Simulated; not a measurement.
# Lattice dynamics of ThMg2 (Fd-3m)

How does ThMg2 (Fd-3m) vibrate, and is this structure a minimum?

Main program and level: unnamed code; DFT PBEsol, scalar-relativistic, plane waves, PAW.

## 1. Starting point

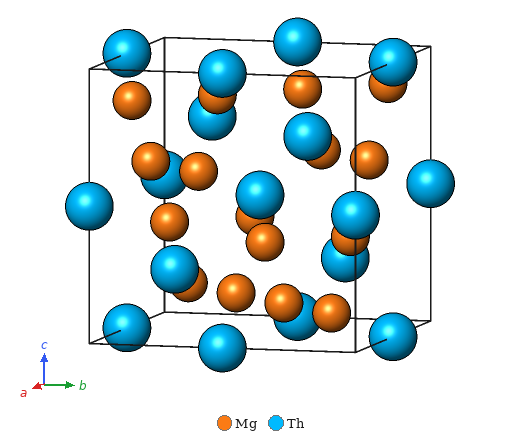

The cell as given, slightly off an axis (magnesium orange, thorium blue). This picture shows the conventional cell, with its axes. Some periodic images of atoms are drawn too.

## 2. Relaxation

The volume is held at the value of the starting cell, and symmetry leaves nothing else free, so this is a single point.

input.yaml

```yaml
crystal:
  lattice:
    - [0.0, 4.285, 4.285]
    - [4.285, 0.0, 4.285]
    - [4.285, 4.285, 0.0]
  atoms:
    - { symbol: Mg, position: [0.625, 0.625, 0.625] }
    - { symbol: Mg, position: [0.125, 0.625, 0.625] }
    - { symbol: Mg, position: [0.625, 0.625, 0.125] }
    - { symbol: Mg, position: [0.625, 0.125, 0.625] }
    - { symbol: Th, position: [0.0, 0.0, 0.0] }
    - { symbol: Th, position: [0.25, 0.25, 0.25] }
kpoints:
  mp_grid: { grid: [8, 8, 8] }
hamiltonian:
  xc: pbesol
scf:
  occupations: { method: gaussian, width: 0.1 }
output:
  forces: true
  stress: true
  eigenvalues: true
```

Command:

```bash
$ dft run input.yaml --threads 4 --pin off --max-ram 16384MiB --backend cpu --events-out ev --progress --plain --runs-dir out
```

Numbers of over 12 decimals in the logs are rounded to 6 here.

The log of the run:

```text
Engine: dft, aarch64-unknown-linux-gnu
Pseudopotentials: kind: paw
Pseudopotential: Mg, paw, valence charge 10, recommended cutoff 420 eV (normal), Mg.paw
Pseudopotential: Th, paw, valence charge 12, recommended cutoff 420 eV (normal), Th.paw
Functional definition: PBEsol
  exchange = pbesol_x
  correlation = pbesol_c
Crystal: 6 atoms, lattice volume = 157.356 Å³
Basis set: ecut = 420 eV, 3119 PW (Γ), exchange–correlation on 90×90×90 points (8 copies of the dense FFT grid, shifted against one another)
Bands: 39, of which v1, the nominal top of the filled ones, is band 32 counted from 1 (31 counted from 0)
Symmetry: 48 space group operations
Space group: Fd-3m (ITA 227), of the structure as read, at distance tolerance 5.4e-5 Å
k-points: 29 of 512
Non-local potential: Mg, projectors of the file, l = 0: 3, l = 1: 2, l = 2: 1
Non-local potential: Th, projectors of the file, l = 0: 3, l = 1: 2, l = 2: 2, l = 3: 3
PAW form: soft (Blöchl's): semilocal exchange-correlation on the pseudo side does not see the compensation charge
PAW frozen core: Mg, regenerated for the run's functional, and the local potential with it (the file was generated under x = pbe(κ = 0.804, μ = 0.219515), c = pbe(β = 0.066725))
PAW frozen core: Th, regenerated for the run's functional, and the local potential with it (the file was generated under x = pbe(κ = 0.804, μ = 0.219515), c = pbe(β = 0.066725))
PAW one-centre angular grid: Mg, 110 points (default); XC on 64 Gauss nodes
PAW one-centre angular grid: Th, 590 points (default); XC on 64 Gauss nodes
Initial density: superposition of atomic densities (neutral atoms: chi_scale 0, normalization atom), corrected by the library's trained network
Initial wavefunctions: pseudopotential atomic-orbital guess
Functional: x = pbesol(κ = 0.804, μ = 0.123457), c = pbesol(β = 0.046)
SCF iter   1: F=—  HF=-33760.209948 eV  |F-HF|=—  |Δ(HF+E_count)|=         —  Δρ=2.64e-3  dr2=1.79e-2  ethr=1.77e-3  ⟨swp⟩=9.3  Hψ=5197  notcnv=0
preconditioner: auto → Kerker (q_TF=auto, 2.348 Å⁻¹)  [metal: Δε(μ)=0.012 eV  Ē_g=2.831 eV  σ=0.100 eV  W_gap=0.06  n_scr=26 (ndim 8)  ℏωp=11.8 eV  f_vac=0.000  D(μ)=6.26/eV (n_scr^D=58)]
SCF iter   2: F=—  HF=-33760.205309 eV  |F-HF|=—  |Δ(HF+E_count)|=   4.64e-3  Δρ=1.28e-3  dr2=5.40e-3  ethr=2.80e-5  ⟨swp⟩=2.6  Hψ=2248  notcnv=0
SCF iter   3: F=—  HF=-33760.204314 eV  |F-HF|=—  |Δ(HF+E_count)|=   9.95e-4  Δρ=3.55e-4  dr2=3.78e-4  ethr=8.44e-6  ⟨swp⟩=2.0  Hψ=1337  notcnv=0
SCF iter   4: F=—  HF=-33760.204244 eV  |F-HF|=—  |Δ(HF+E_count)|=   6.99e-5  Δρ=8.79e-5  dr2=9.31e-6  ethr=5.90e-7  ⟨swp⟩=2.7  Hψ=1862  notcnv=0
SCF iter   5: F=—  HF=-33760.204307 eV  |F-HF|=—  |Δ(HF+E_count)|=   6.31e-5  Δρ=2.11e-5  dr2=9.44e-7  ethr=1.45e-8  ⟨swp⟩=2.6  Hψ=2046  notcnv=0
SCF iter   6: F=-33760.204307 eV  HF=-33760.204307 eV  |F-HF|=2.31e-8  |Δ(HF+E_count)|=   1.88e-7  Δρ=5.01e-6  dr2=3.32e-8  ethr=1.56e-10  ⟨swp⟩=12.8  Hψ=5279  notcnv=0
SCF 1 converged in 6 iterations: F = -33760.204307 eV  dr2 = 3.32e-8
  greatest PAW one-centre occupation: 1.000 electrons in one spin orbital (limit 2), on the Mg atom at site 1 (counted from 0), in its partial waves of l = 0
SCF converged after 6 iterations
Free energy (F): -33760.204307 eV
Harris-Foulkes:  -33760.204307 eV  (|F-HF|=2.31e-8)
Internal energy: -33760.173676 eV  (E = F + TS)
E sigma→0 (E₀):  -33760.188992 eV
Entropy (-TS):   -0.030631 eV (-5.105 meV/atom)
Fermi energy:    9.488746 eV
--- Per-component energies (eV) ---
  E_band       = -1400.974763
  E_kinetic    = 744.319662
  E_local      = -7204.797332  (includes V_loc(G=0)·N_el)
  E_nonlocal   = 700.701738
  E_hartree    = 2527.921971
  E_xc         = -883.338628
  E_vxc        = -500.090810  (∫ρ·V_xc dr)
  E_paw        = -24869.072212  (= ΣΔE_a)
  E_vpaw       = -196.963172  (= ΣTr[D̂ρ^β])
  E_aug_tail   = -0.000015  (compensation charges beyond the density's cutoff)
  E_ewald      = -4776.418965
  E_core_change = 0.510106  (= ΣΔE_core)
  E_smearing   = -0.030631  (= −TS)
  E_closure    = 0.000000  (closes the sum)
  Σ components = -33760.204307   (vs F -33760.204307, Δ=0.00e0)
--- Forces (eV/Å), atoms counted from 1 ---
  atom   1  Mg     0.00000000     0.00000000     0.00000000
  atom   2  Mg    -0.00000000     0.00000000    -0.00000000
  atom   3  Mg     0.00000000    -0.00000000     0.00000000
  atom   4  Mg     0.00000000     0.00000000     0.00000000
  atom   5  Th    -0.00000000     0.00000000    -0.00000000
  atom   6  Th    -0.00000000     0.00000000     0.00000000
  max |Σ_I F_I| component: 6.48e-17 eV/Å
--- Stress (GPa, compression-positive) ---
       -1.882080       0.000000      -0.000000
        0.000000      -1.882080       0.000000
        0.000000      -0.000000      -1.882080
  P = ⅓ Tr σ = -1.8821 GPa (-18.821 kbar)
--- Band table (eV; the first three rows and the last of 29) ---
  k-point 0: bands = [... 28 lower, 8.3109, 8.3109, 8.4311, 8.7816, 8.7816, 8.7816, 9.9678, 10.8796, ... 3 higher]
  k-point 1: bands = [... 28 lower, 8.3301, 8.6679, 8.6679, 8.8028, 8.8028, 9.1925, 10.3124, 10.7539, ... 3 higher]
  k-point 2: bands = [... 28 lower, 7.9413, 8.7763, 8.7763, 9.2480, 9.2480, 9.8596, 10.5483, 10.6340, ... 3 higher]
  k-point 28: bands = [... 28 lower, 8.3182, 8.3182, 9.6018, 9.6018, 9.8628, 9.8628, 10.3426, 10.3426, ... 3 higher]
```

Run time: 2.6 s. Hardware: 4 threads of Arm Neoverse V2, shared host; peak memory 0.57 GiB; 9.4 s of CPU time.

Reading the cycles: dr2 is the Hartree energy of the density residual (eV), the measure of convergence; HF is the Harris–Foulkes estimate of the energy, which meets the free energy F at convergence.

This step gave:

```
pressure          : -1.882 GPa
volume per atom   : 26.23 Å³
gap on the k-mesh : 0 eV
```

The run ends at a pressure of -1.88 GPa.

## 3. Relaxing to small forces for the phonons

Symmetry and the fixed volume leave nothing to relax, so a single point is run on the k mesh and occupations of the first response run.

Edit input.yaml of step 2 so:

```diff
@@ -17,3 +17,3 @@
 scf:
-  occupations: { method: gaussian, width: 0.1 }
+  occupations: { method: methfessel_paxton, width: 0.2 }
 output:
@@ -22 +22,5 @@
   eigenvalues: true
+  write_density: true
+  write_potential: true
+  elf: true
+  volumetric_format: npy
```

The log of the run:

```text
[...]
Crystal: 6 atoms, lattice volume = 157.356 Å³
Basis set: ecut = 420 eV, 3119 PW (Γ), exchange–correlation on 90×90×90 points (8 copies of the dense FFT grid, shifted against one another)
Bands: 39, of which v1, the nominal top of the filled ones, is band 32 counted from 1 (31 counted from 0)
Symmetry: 48 space group operations
[...]
k-points: 29 of 512
[...]
k-point 0: bands = [... 28 lower, 8.3108, 8.3108, 8.4313, 8.7816, 8.7816, 8.7816, 9.9663, 10.8774, ... 3 higher]
  k-point 1: bands = [... 28 lower, 8.3299, 8.6678, 8.6678, 8.8027, 8.8027, 9.1923, 10.3107, 10.7518, ... 3 higher]
  k-point 2: bands = [... 28 lower, 7.9411, 8.7761, 8.7761, 9.2476, 9.2476, 9.8589, 10.5470, 10.6321, ... 3 higher]
  k-point 28: bands = [... 28 lower, 8.3179, 8.3179, 9.6010, 9.6010, 9.8623, 9.8623, 10.3416, 10.3416, ... 3 higher]
[key lines of the parts left out:]
SCF converged after 6 iterations
Free energy (F): -33760.190715 eV
Fermi energy:    9.490357 eV
P = ⅓ Tr σ = -1.9157 GPa (-19.157 kbar)
```

Run time: 3.4 s. Hardware: 4 threads; peak memory 0.57 GiB; 13 s of CPU time.

This step gave:

| Property | Result |
| --- | --- |
| pressure | -1.916 GPa |

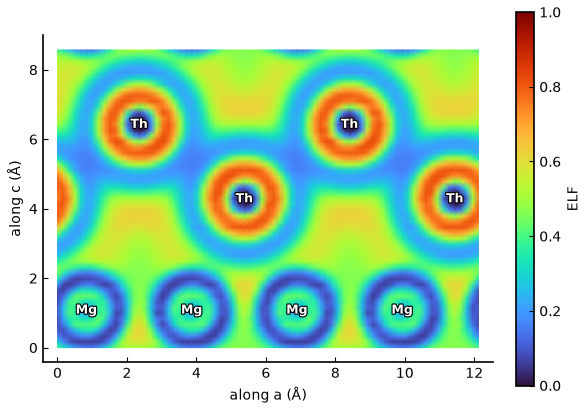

ELF in the ac plane of a cell with a along [110], b along [-110] and c along [001] of the cube at fractional y = 0.000, with atoms of Mg and Th within 0.2 Å of it. It is the smooth field of the valence electrons, not physical close to the nuclei. The map starts off the cell's origin, so that atoms lie inside it.

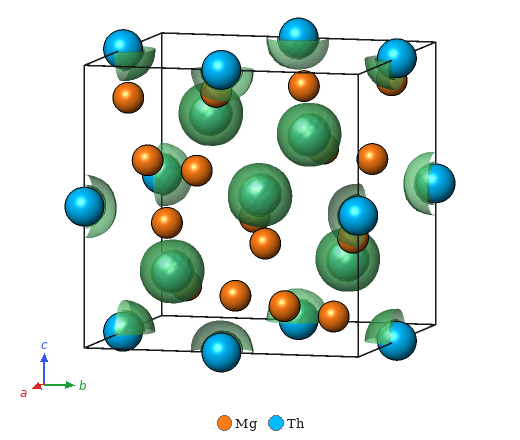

Surface of ELF = 0.74.

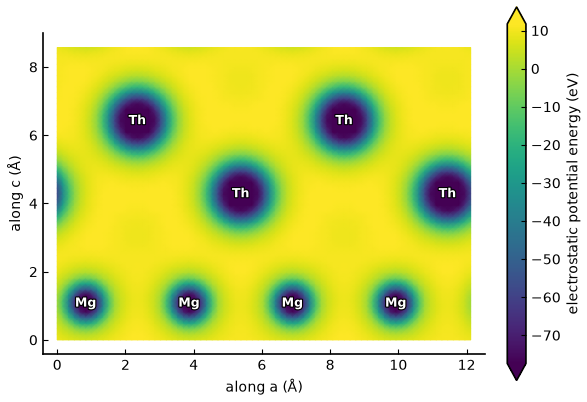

Electrostatic potential energy in the ac plane of a cell with a along [110], b along [-110] and c along [001] of the cube at fractional y = 0.000, with atoms of Mg and Th within 0.2 Å of it. With pseudopotentials it is smooth inside the atoms' cores, unlike the true potential. The map starts off the cell's origin, so that atoms lie inside it.

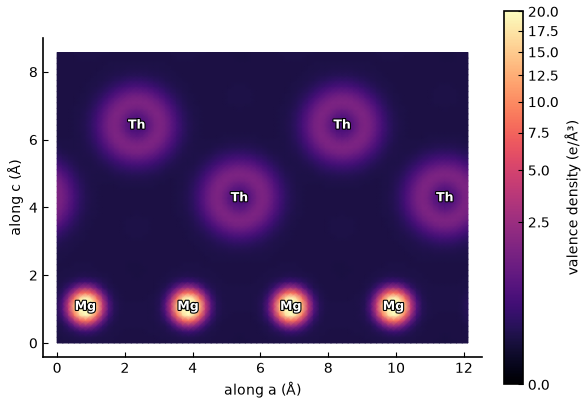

Valence density in the ac plane of a cell with a along [110], b along [-110] and c along [001] of the cube at fractional y = 0.000, with atoms of Mg and Th within 0.2 Å of it. It is the smooth field of the valence electrons, not physical close to the nuclei. The map starts off the cell's origin, so that atoms lie inside it. The colour scale is stretched toward low values.

The forces vanish by symmetry. The volume is held at 26.23 Å³/atom, so a pressure of -1.92 GPa remains at this level.

## 4. Modes at Γ

The zone centre comes first: it holds the modes that light can see, as far as symmetry allows. No field response is asked, since the mesh shows no gap.

Edit input.yaml of step 3 so:

```diff
@@ -19,8 +19,4 @@
 output:
-  forces: true
-  stress: true
   eigenvalues: true
-  write_density: true
-  write_potential: true
-  elf: true
-  volumetric_format: npy
+phonons:
+  method: dfpt
```

The log of the run:

```text
[...]
Crystal: 6 atoms, lattice volume = 157.356 Å³
Basis set: ecut = 420 eV, 3119 PW (Γ), exchange–correlation on 96×96×96 points (8 copies of the dense FFT grid, shifted against one another)
Bands: 39, of which v1, the nominal top of the filled ones, is band 32 counted from 1 (31 counted from 0)
Symmetry: 48 space group operations
k-points: 150 of 512 (irreducible under 2 space group operations, time reversal used)
[...]
SCF iter   1: F=—  HF=-33760.196057 eV  |F-HF|=—  |Δ(HF+E_count)|=         —  Δρ=2.63e-3  dr2=1.73e-2  ethr=1.77e-3  ⟨swp⟩=9.2  Hψ=26700  notcnv=0
[...]
SCF iter   9: F=-33760.190715 eV  HF=-33760.190715 eV  |F-HF|=1.46e-11  |Δ(HF+E_count)|=  1.46e-11  S|Δr|=    0.00e0  Δρ=2.84e-8  dr2=1.50e-12  ethr=1.00e-12  ⟨swp⟩=11.9  Hψ=31888  notcnv=0
SCF 1 converged in 9 iterations: F = -33760.190715 eV  dr2 = 1.50e-12
[...]
DFPT response loops at Γ: preconditioner auto → Kerker (q_TF=auto, 2.348 Å⁻¹) (partly filled bands, converged f_vac=0.000); β = 1.00, the filter's whole step (`scf.mixing.beta` (0.50) is not read by the response loops under this deck's `scf.mixing.preconditioner`; to damp them name `kerker` or `kerker_dos`, under which they read `scf.mixing.beta`, and type it under 1.00, their step now; both keys bind the ground state too); Broyden in place of MSR1
SCF converged after 9 iterations
[...]
Free energy (F): -33760.190715 eV
[...]
Internal energy: -33760.191472 eV  (E = F + TS)
E sigma→0 (E₀):  -33760.190904 eV
Entropy (-TS):   0.000756 eV (0.126 meV/atom)
Fermi energy:    9.490352 eV
[...]
--- Band table (eV; the first three rows and the last of 150) ---
  k-point 0: bands = [... 28 lower, 8.3108, 8.3108, 8.4313, 8.7816, 8.7816, 8.7816, 9.9663, 10.8774, ... 3 higher]
  k-point 1: bands = [... 28 lower, 8.3299, 8.6678, 8.6678, 8.8026, 8.8026, 9.1923, 10.3107, 10.7518, ... 3 higher]
  k-point 2: bands = [... 28 lower, 7.9411, 8.7761, 8.7761, 9.2476, 9.2476, 9.8589, 10.5469, 10.6321, ... 3 higher]
  k-point 149: bands = [... 28 lower, 8.1908, 8.7456, 8.7456, 8.8536, 10.0153, 10.0153, 10.5508, 10.5508, ... 3 higher]
--- Phonons (Γ-DFPT): 2 representative perturbations + reference, on 150 of 512 k-points (Σ response iterations 6) ---
  k mesh reduced under 2 symmetry operations, with k and −k counted as one. Each operation leaves every solved perturbation unchanged. A smaller set is not used because it would not reduce the number of displacements times k-points to solve
  ASR residual: 2.869e-5 → 0.000e0 eV/Å²; symmetrization residual: 3.860e-6 eV/Å²
  ASR residual per site (eV/Å²): 1.71e-5 1.71e-5 1.71e-5 1.71e-5 2.87e-5 2.87e-5
  Γ frequencies (cm⁻¹): 0.00 0.00 0.00 48.85 48.85 48.85 139.00 139.00 139.00 148.74 148.74 148.74 215.52 215.52 248.87 248.87 248.87 328.38
  non-analytic LO–TO correction: not included (Born effective charges unavailable; polar crystals: no LO–TO splitting at Γ)
```

Wall time 97 s (4 threads); peak memory 3.3 GiB; 6.2 min of CPU time.

Numbers from this step:

* sum-rule residual before enforcement: 2.87e-5 eV/Å²
* point group: m-3m
* highest optical mode at the zone centre (no LO-TO term): 328.4 cm⁻¹
* lowest optical zone-centre mode: 48.85 cm⁻¹

Patterns of degenerate modes are one choice out of their space. Modes at Γ, with each element's share of the kinetic energy:

```csv
mode,frequency (cm⁻¹),symmetry,Mg %,Th %
1,0.0,acoustic,17,83
2,0.0,acoustic,17,83
3,0.0,acoustic,17,83
4,48.9,T2g,0,100
5,48.9,T2g,0,100
6,48.9,T2g,0,100
7,139.0,T1u,83,17
8,139.0,T1u,83,17
9,139.0,T1u,83,17
10,148.7,T2u,100,0
11,148.7,T2u,100,0
12,148.7,T2u,100,0
13,215.5,Eu,100,0
14,215.5,Eu,100,0
15,248.9,T1u,100,0
16,248.9,T1u,100,0
17,248.9,T1u,100,0
18,328.4,A2u,100,0
```

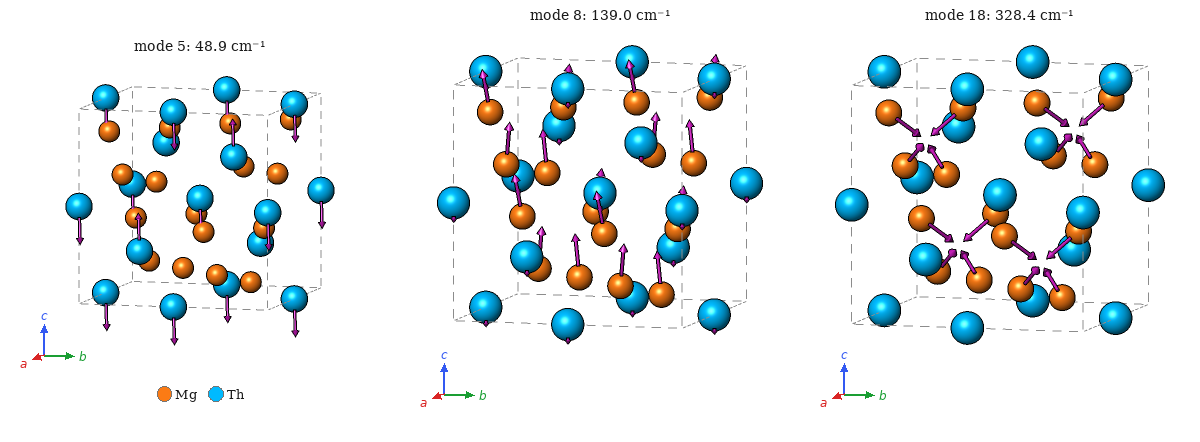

Displacement patterns of modes 5, 8 and 18 at Γ; arrows are exaggerated. Some periodic images of atoms are drawn too.

Before it was imposed, the acoustic sum rule was missed by 2.9e-5 eV/Å². Small misses are needed for a sound result but don't prove that mesh and cutoff are converged. The lowest optical mode is real, 48.9 cm⁻¹.

[end of part 1 of 2]

[Logs are printed without paths, hosts, clocks, repeated set-up lines and the standing remarks that a program may print on its own settings, such as how far it seeks lower states.]

[Hosts, paths, dates, database ids (printed as entryN), source tags and the programs' standing remarks are cut or masked in the printed files.]
